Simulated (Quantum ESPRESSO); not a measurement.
# BAs (F-43m): zone-centre phonons, part 2 of 2

Aim: the zone-centre modes of BAs (F-43m).

Quantum ESPRESSO 7.5; DFT LDA, scalar-relativistic, plane waves, GBRV ultrasoft pseudopotentials.

So far. Step 2 (A first look): A gap of 1.2 eV opens on this mesh, so the crystal is taken as an insulator; the start stands at -2.5 GPa. Step 4 (Ground state): The cell stands at 0.042 GPa, close enough for phonons. The relaxed cell has a = 4.748 Å (conventional setting).

## (5) Linear response at Γ

At q = 0 one unit cell holds all displacements; symmetry groups them into irreducible representations that are solved one by one. The response to a field gives ε∞ and the Born charges, which polar modes need.

Input file ph.in:

```
phonons
&INPUTPH
  prefix = 'x'
  outdir = './tmp'
  fildyn = 'g.dyn'
  tr2_ph = 1.0d-18
  epsil  = .true.
/
0.000000000000 0.000000000000 0.000000000000
```

Run with:

```
OMP_NUM_THREADS=1 mpirun -n 4 ph.x -nk 4 -in ph.in > ph.out
```

Log:

```text
[banners, grids, parts of the stress and lines that vanish by symmetry left out]
[banner, memory and clock lines left out]
Program PHONON v.7.5

     ./tmp/x.save/

     IMPORTANT: XC functional enforced from input :
     Exchange-correlation= PZ
                           (   1   1   0   0   0   0   0)
     Any further DFT definition will be discarded
     Please, verify this is what you really want

     G-vector sticks info

     Reading collected, re-writing distributed wavefunctions in ./tmp/

     Number and degeneracy of irreps per q-point
       N         xq(1)         xq(2)         xq(3)   N irreps
       1   0.000000000   0.000000000   0.000000000       2
        3   3

     Calculation of q =    0.0000000   0.0000000   0.0000000

     phonons

     bravais-lattice index     =            0
     lattice parameter (alat)  =       6.3439  a.u.
     unit-cell volume          =     180.5313 (a.u.)^3
     number of atoms/cell      =            2
     number of atomic types    =            2
     kinetic-energy cut-off    =      40.0000  Ry
     charge density cut-off    =     240.0000  Ry
     convergence threshold     =      1.0E-18
     beta                      =       0.7000
     number of iterations used =            4
     Exchange-correlation= PZ
                           (   1   1   0   0   0   0   0)

     celldm(1)=    6.34389  celldm(2)=    0.00000  celldm(3)=    0.00000
     celldm(4)=    0.00000  celldm(5)=    0.00000  celldm(6)=    0.00000

     crystal axes: (cart. coord. in units of alat)
               a(1) = (  0.0000  0.7071  0.7071 )
               a(2) = (  0.7071  0.0000  0.7071 )
               a(3) = (  0.7071  0.7071  0.0000 )

     reciprocal axes: (cart. coord. in units 2 pi/alat)
               b(1) = ( -0.7071  0.7071  0.7071 )
               b(2) = (  0.7071 -0.7071  0.7071 )
               b(3) = (  0.7071  0.7071 -0.7071 )

     Atoms inside the unit cell:

     Cartesian axes

     site n.  atom      mass           positions (alat units)
        1  B      10.8100   tau(    1) = (    0.00000    0.00000    0.00000  )
        2  As     74.9216   tau(    2) = (    0.35355    0.35355    0.35355  )

     Computing dynamical matrix for
                    q = (   0.0000000   0.0000000   0.0000000 )

     25 Sym.Ops. (with q -> -q+G )

     G cutoff =  244.6601  (  11311 G-vectors)     FFT grid: ( 32, 32, 32)
     G cutoff =  163.1068  (   6183 G-vectors)  smooth grid: ( 25, 25, 25)
     number of k points=    29
                       cart. coord. in units 2pi/alat
        k(    1) = (   0.0000000   0.0000000   0.0000000), wk =   0.0039062
        k(    2) = (   0.0883883   0.0883883  -0.0883883), wk =   0.0312500
        k(    3) = (   0.1767767   0.1767767  -0.1767767), wk =   0.0312500
        [... further k-points left out ...]

     PseudoPot. # 1 for B  read from file:
     ./pseudo/B.upf
     Pseudo is Ultrasoft + core correction, Zval =  3.0
     Using radial grid of  781 points,  4 beta functions with:
                l(1) =   0
                l(2) =   0
                l(3) =   1
                l(4) =   1
     Q(r) pseudized with  8 coefficients,  rinner =    1.100   1.100   1.100

     PseudoPot. # 2 for As read from file:
     ./pseudo/As.upf
     Pseudo is Ultrasoft + core correction, Zval =  5.0
     Using radial grid of  875 points,  6 beta functions with:
                l(1) =   0
                l(2) =   0
                l(3) =   1
                l(4) =   1
                l(5) =   2
                l(6) =   2
     Q(r) pseudized with  8 coefficients,  rinner =    1.300   1.300   1.300
                                                       1.300   1.300

     Mode symmetry, T_d (-43m)  point group:

     Electric field:
     Dielectric constant
     Born effective charges as d Force / d E

     Atomic displacements:
     There are    2 irreducible representations

     Representation     1      3 modes -  To be done

     Representation     2      3 modes -  To be done

     Alpha used in Ewald sum =   2.5000

     Electric Fields Calculation

      iter #   1   av.it.:   6.8
      thresh= 1.000E-02 alpha_mix =  0.700 |ddv_scf|^2 =  1.531E-07

      iter #   2   av.it.:  13.2
      thresh= 3.913E-05 alpha_mix =  0.700 |ddv_scf|^2 =  2.074E-09

      iter #   3   av.it.:  13.3
      thresh= 4.554E-06 alpha_mix =  0.700 |ddv_scf|^2 =  9.260E-11

      iter #   4   av.it.:  13.7
      thresh= 9.623E-07 alpha_mix =  0.700 |ddv_scf|^2 =  3.186E-13

      iter #   5   av.it.:  12.7
      thresh= 5.644E-08 alpha_mix =  0.700 |ddv_scf|^2 =  1.333E-14

      iter #   6   av.it.:  12.9
      thresh= 1.155E-08 alpha_mix =  0.700 |ddv_scf|^2 =  2.472E-17

      iter #   7   av.it.:  13.3
      thresh= 4.972E-10 alpha_mix =  0.700 |ddv_scf|^2 =  3.188E-19

     End of electric fields calculation

          Dielectric constant in cartesian axis

          (      10.084738727       0.000000000      -0.000000000 )
          (      -0.000000000      10.084738727       0.000000000 )
          (       0.000000000       0.000000000      10.084738727 )

          Effective charges (d Force / dE) in cartesian axis without acoustic sum rule applied (asr)

           atom    1  B     Mean Z*:       -0.56950
      Ex  (       -0.56950       -0.00000       -0.00000 )
      Ey  (       -0.00000       -0.56950        0.00000 )
      Ez  (       -0.00000        0.00000       -0.56950 )
           atom    2  As    Mean Z*:        0.48361
      Ex  (        0.48361       -0.00000       -0.00000 )
      Ey  (       -0.00000        0.48361       -0.00000 )
      Ez  (       -0.00000       -0.00000        0.48361 )

          Effective charges Sum: Mean:       -0.08589
             -0.08589       -0.00000       -0.00000
             -0.00000       -0.08589        0.00000
             -0.00000        0.00000       -0.08589

          Effective charges (d Force / dE) in cartesian axis with asr applied:
           atom    1  B     Mean Z*:       -0.52655
      E*x (       -0.52655        0.00000       -0.00000 )
      E*y (        0.00000       -0.52655        0.00000 )
      E*z (        0.00000        0.00000       -0.52655 )
           atom    2  As    Mean Z*:        0.52655
      E*x (        0.52655       -0.00000        0.00000 )
      E*y (       -0.00000        0.52655       -0.00000 )
      E*z (       -0.00000       -0.00000        0.52655 )

     Representation #   1 modes #   1   2   3

     Self-consistent Calculation

      iter #   1   av.it.:   6.8
      thresh= 1.000E-02 alpha_mix =  0.700 |ddv_scf|^2 =  9.894E-08

      iter #   2   av.it.:  13.1
      thresh= 3.146E-05 alpha_mix =  0.700 |ddv_scf|^2 =  6.765E-09

      iter #   3   av.it.:  13.3
      thresh= 8.225E-06 alpha_mix =  0.700 |ddv_scf|^2 =  1.440E-11

      iter #   4   av.it.:  13.3
      thresh= 3.795E-07 alpha_mix =  0.700 |ddv_scf|^2 =  5.631E-13

      iter #   5   av.it.:  13.8
      thresh= 7.504E-08 alpha_mix =  0.700 |ddv_scf|^2 =  1.524E-15

      iter #   6   av.it.:  13.7
      thresh= 3.904E-09 alpha_mix =  0.700 |ddv_scf|^2 =  1.157E-17

      iter #   7   av.it.:  13.0
      thresh= 3.401E-10 alpha_mix =  0.700 |ddv_scf|^2 =  6.516E-19

     End of self-consistent calculation

     Convergence has been achieved

     Representation #   2 modes #   4   5   6

     Self-consistent Calculation

      iter #   1   av.it.:   5.9
      thresh= 1.000E-02 alpha_mix =  0.700 |ddv_scf|^2 =  5.519E-08

      iter #   2   av.it.:  13.2
      thresh= 2.349E-05 alpha_mix =  0.700 |ddv_scf|^2 =  9.244E-10

      iter #   3   av.it.:  13.0
      thresh= 3.040E-06 alpha_mix =  0.700 |ddv_scf|^2 =  7.019E-11

      iter #   4   av.it.:  12.7
      thresh= 8.378E-07 alpha_mix =  0.700 |ddv_scf|^2 =  1.537E-13

      iter #   5   av.it.:  13.4
      thresh= 3.920E-08 alpha_mix =  0.700 |ddv_scf|^2 =  3.182E-15

      iter #   6   av.it.:  13.9
      thresh= 5.641E-09 alpha_mix =  0.700 |ddv_scf|^2 =  1.684E-17

      iter #   7   av.it.:  13.1
      thresh= 4.103E-10 alpha_mix =  0.700 |ddv_scf|^2 =  9.167E-19

     End of self-consistent calculation

     Convergence has been achieved

     Number of q in the star =    1
     List of q in the star:
          1   0.000000000   0.000000000   0.000000000

          Dielectric constant in cartesian axis

          (      10.084738727       0.000000000      -0.000000000 )
          (      -0.000000000      10.084738727       0.000000000 )
          (       0.000000000       0.000000000      10.084738727 )

          Effective charges (d Force / dE) in cartesian axis without acoustic sum rule applied (asr)

           atom    1  B     Mean Z*:       -0.56950
      Ex  (       -0.56950       -0.00000       -0.00000 )
      Ey  (       -0.00000       -0.56950        0.00000 )
      Ez  (       -0.00000        0.00000       -0.56950 )
           atom    2  As    Mean Z*:        0.48361
      Ex  (        0.48361       -0.00000       -0.00000 )
      Ey  (       -0.00000        0.48361       -0.00000 )
      Ez  (       -0.00000       -0.00000        0.48361 )

          Effective charges Sum: Mean:       -0.08589
             -0.08589       -0.00000       -0.00000
             -0.00000       -0.08589        0.00000
             -0.00000        0.00000       -0.08589

          Effective charges (d Force / dE) in cartesian axis with asr applied:
           atom    1  B     Mean Z*:       -0.52655
      E*x (       -0.52655        0.00000       -0.00000 )
      E*y (        0.00000       -0.52655        0.00000 )
      E*z (        0.00000        0.00000       -0.52655 )
           atom    2  As    Mean Z*:        0.52655
      E*x (        0.52655       -0.00000        0.00000 )
      E*y (       -0.00000        0.52655       -0.00000 )
      E*z (       -0.00000       -0.00000        0.52655 )

     Diagonalizing the dynamical matrix

     q = (    0.000000000   0.000000000   0.000000000 )

 **************************************************************************
     freq (    1) =      -0.248278 [THz] =      -8.281651 [cm-1]
     freq (    2) =      -0.248278 [THz] =      -8.281651 [cm-1]
     freq (    3) =      -0.248278 [THz] =      -8.281651 [cm-1]
     freq (    4) =      21.055165 [THz] =     702.324715 [cm-1]
     freq (    5) =      21.055165 [THz] =     702.324715 [cm-1]
     freq (    6) =      21.055165 [THz] =     702.324715 [cm-1]
 **************************************************************************

     Mode symmetry, T_d (-43m)  point group:

     freq (   1-   3) =         -8.3  [cm-1]   --> T_2  G_15 P_4   I+R
     freq (   4-   6) =        702.3  [cm-1]   --> T_2  G_15 P_4   I+R
```

The job ended after 13 s (4 MPI ranks of Intel Xeon Platinum 8375C at 2.90GHz (Ice Lake), shared host; 51 s of CPU time).

Read from the output:

```
miss of the charge sum rule                                       : 0.08589 e
largest acoustic frequency at the zone centre before the sum rule : -8.28 cm⁻¹
highest optical zone-centre mode (no LO-TO term)                  : 702.3 cm⁻¹
lowest optical zone-centre mode                                   : 702.3 cm⁻¹
mean high-frequency dielectric constant                           : 10.08
largest Born charge in size (third of the trace)                  : 0.5695 e
```

Born charge (rows field, columns displacement), before the sum rule (e), principal values of the symmetric part by kind of site:

```tsv
atom	atoms with these values	low	middle	high	mean
B1	1	-0.5695	-0.5695	-0.5695	-0.5695
As2	1	0.4836	0.4836	0.4836	0.4836
```

In full for As2:

```
0.4836 0.0000 0.0000
0.0000 0.4836 0.0000
0.0000 0.0000 0.4836
```

High-frequency dielectric tensor:

```
10.08  0.00  0.00
 0.00 10.08  0.00
 0.00  0.00 10.08
```

The acoustic modes at Γ come out as far as 8.3 cm⁻¹ from zero, where they should vanish, a small numerical error; the Born charges miss their sum rule by 0.086 e, too much: mesh or cutoff is short for the field response.

## (6) Zone-centre analysis

A rigid shift of the crystal must cost nothing, but grids and finite bases break this; the acoustic sum rule is imposed before the matrix is diagonalised again. With Born charges the intensities follow, and the static dielectric tensor.

Input file dynmat.in:

```
&INPUT
  fildyn = 'g.dyn'
  asr    = 'simple'
  fileig = 'dynmat.eig'
  lperm  = .true.
/
```

Run with:

```
dynmat.x -in dynmat.in > dynmat.out
```

Log:

```text
[banner, memory and clock lines left out]
Program DYNMAT v.7.5

     Reading Dynamical Matrix from file g.dyn
     ...Force constants read
     ...epsilon and Z* read
     A direction for q was not specified:TO-LO splitting will be absent

     Polarizability (A^3 units)
     multiply by 0.248247 for Clausius-Mossotti correction
        19.340093   -0.000000    0.000000
         0.000000   19.340093    0.000000
        -0.000000    0.000000   19.340093

     IR activities are in (D/A)^2/amu units

# mode   [cm-1]    [THz]      IR
    1     -0.00   -0.0000    0.0000
    2      0.00    0.0000    0.0000
    3      0.00    0.0000    0.0000
    4    702.41   21.0577    0.6771
    5    702.41   21.0577    0.6771
    6    702.41   21.0577    0.6771

Electronic dielectric permittivity tensor (relative, adimensional)
        10.084739   -0.000000    0.000000
         0.000000   10.084739    0.000000
        -0.000000    0.000000   10.084739

 ... with zone-center polar mode contributions
        10.194155   -0.000000   -0.000000
        -0.000000   10.194155   -0.000000
        -0.000000   -0.000000   10.194155
```

Elapsed: 0.63 s, on 1 thread.

Read from the output:

| Item | Value |
| --- | --- |
| highest optical zone-centre mode (no LO-TO term) | 702.4 cm⁻¹ |
| lowest optical zone-centre mode | 702.4 cm⁻¹ |
| mean static dielectric constant | 10.19 |

Unit eigenvectors of the mass-weighted matrix after the sum rule; no LO-TO term. The modes at Γ (shares of kinetic energy by element, %):

```tsv
mode	frequency (cm⁻¹)	symmetry	B %	As %
1	0.0	acoustic	13	87
2	0.0	acoustic	13	87
3	0.0	acoustic	13	87
4	702.4	T2	87	13
5	702.4	T2	87	13
6	702.4	T2	87	13
```

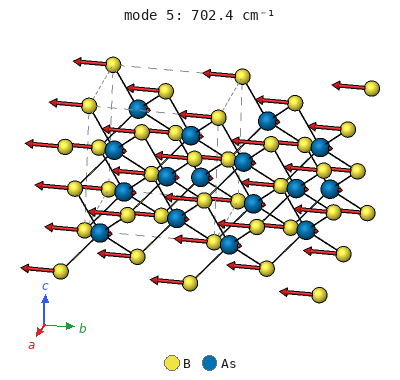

Displacement patterns of mode 5 at Γ; arrows are exaggerated. Bonds to atoms that aren't drawn are left out. 2×2×1 conventional cells are drawn. Some periodic images of atoms are drawn too.

Degenerate modes summed, no LO-TO term. Lines of the infrared spectrum (strongest = 100):

```tsv
position (cm⁻¹)	lines merged	label	IR intensity, relative
702	3	T2	100
```

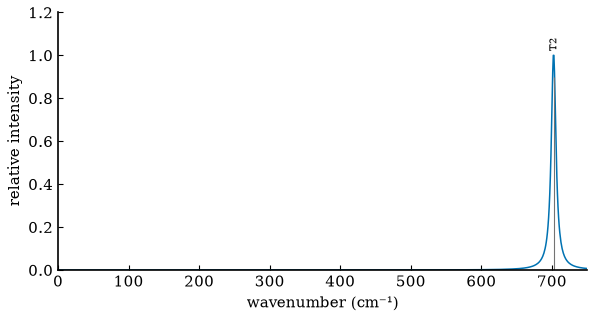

The infrared spectrum, broadened with Lorentzians of width 8 cm⁻¹; bars mark the lines.

Static dielectric tensor (ions relaxed, fixed cell):

```
10.19  0.00  0.00
 0.00 10.19  0.00
 0.00  0.00 10.19
```

The rule moves no optical mode by more than 0.1 cm⁻¹.

## (7) Modes along a direction of q (1 0 0)

A longitudinal polar mode sets up a macroscopic field that stiffens it; the term hangs on the direction from which q goes to zero.

Input file dynmat.in:

```
&INPUT
  fildyn = 'g.dyn'
  asr    = 'simple'
  fileig = 'dynmat.eig'
  q(1)   = 1.0
  q(2)   = 0.0
  q(3)   = 0.0
/
```

Run with:

```
dynmat.x -in dynmat.in > dynmat.out
```

Log:

```text
[banner, memory and clock lines left out]
Program DYNMAT v.7.5

     Reading Dynamical Matrix from file g.dyn
     ...Force constants read
     ...epsilon and Z* read

     Polarizability (A^3 units)
     multiply by 0.248247 for Clausius-Mossotti correction
        19.340093   -0.000000    0.000000
         0.000000   19.340093    0.000000
        -0.000000    0.000000   19.340093

     IR activities are in (D/A)^2/amu units

# mode   [cm-1]    [THz]      IR
    1     -0.00   -0.0000    0.0000
    2     -0.00   -0.0000    0.0000
    3      0.00    0.0000    0.0000
    4    702.41   21.0577    0.6771
    5    702.41   21.0577    0.6771
    6    706.21   21.1716    0.6771
```

Wall time 0.6 s (1 thread).

Read from the output:

* highest mode moved by the LO-TO term: 706.2 cm⁻¹

Zone-centre frequencies as printed; negative means imaginary. Modes:

```tsv
mode	frequency (cm⁻¹)
1	0
2	0
3	0
4	702.4
5	702.4
6	706.2
```

The field moves one mode, from 702 to 706 cm⁻¹; the others stay.

## (8) What came out

| Quantity | Value |
| --- | --- |
| space group after relaxation | F-43m |
| volume per atom | 13.4 Å³ |
| gap on the k-mesh | 1.12 eV |
| highest optical zone-centre mode (no LO-TO term) | 702.4 cm⁻¹ |
| highest mode moved by the LO-TO term (probably not converged in the k mesh) | 706.2 cm⁻¹ |
| mean high-frequency dielectric constant (probably not converged in the k mesh) | 10.1 |
| largest Born charge in size (third of the trace) (probably not converged in the k mesh) | 0.570 e |
| mean static dielectric constant (probably not converged in the k mesh) | 10.2 |
| imaginary optical modes at the zone centre (no q mesh in this session) | none |

What this shows: At the LDA level the optical modes of BAs (F-43m) at the zone centre (no LO-TO term) lie at 702 cm⁻¹. Along the directions run, the highest mode that the macroscopic field moves lies at 706 cm⁻¹. Lattice motion raises the mean dielectric constant from 10.08 to 10.19. The Born charges miss their sum rule by 0.086 e, a sign that the k mesh or the cutoff is short for the field response. ε∞, the Born charges and what follows from them are probably not converged in the k mesh. The Lyddane-Sachs-Teller relation holds: (ωLO/ωTO)² is 1.01 and ε₀/ε∞ is 1.01. Left out of this account: PBE with GBRV ultrasoft, since it is gradient-corrected and no frozen-mode check or second program bears its response out; PBEsol with GBRV ultrasoft, since it is gradient-corrected and no frozen-mode check or second program bears its response out. What is said of the levels holds for those shown. These are harmonic frequencies at zero temperature: anharmonic shifts and linewidths and thermal expansion are left out.

Comparison with the measured values:

```
                         quantity  measured  LDA GBRV ultrasoft, Quantum ESPRESSO
           lattice constant a (Å)    4.7741                        4.748 (-0.6 %)
band gap (gap on the k-mesh) (eV)      1.82                       1.12 (-0.70 eV)
```

Measured values from arxiv:1906.04101 (2019) and arxiv:1911.11281 (2019).

Verdict: The lattice constant a is off by -0.6 %: good agreement. The band gap is off by -0.70 eV. Local and semilocal functionals usually give gaps below the measured ones. The computed gap is read on a k-mesh, which can miss the band edges. An optical gap can lie under the band gap by the exciton's binding. Zero-point and thermal motion shift the measured gap. The grades are ours: good and fair within 0.7 and 1.5 % for the lattice constant a. For lattice constants the calculation has a static lattice, without zero-point motion or thermal expansion (measured at up to 100 K). Limits of convergence are named above.

[Host names and launcher messages were left out of these logs when they were recorded.]

[Logs are printed without paths, hosts, clocks, repeated set-up lines and the standing remarks that a program may print on its own settings, such as how far it seeks lower states.]

[Hosts, paths, dates, database ids (printed as entryN), source tags and the programs' standing remarks are cut or masked in the printed files.]
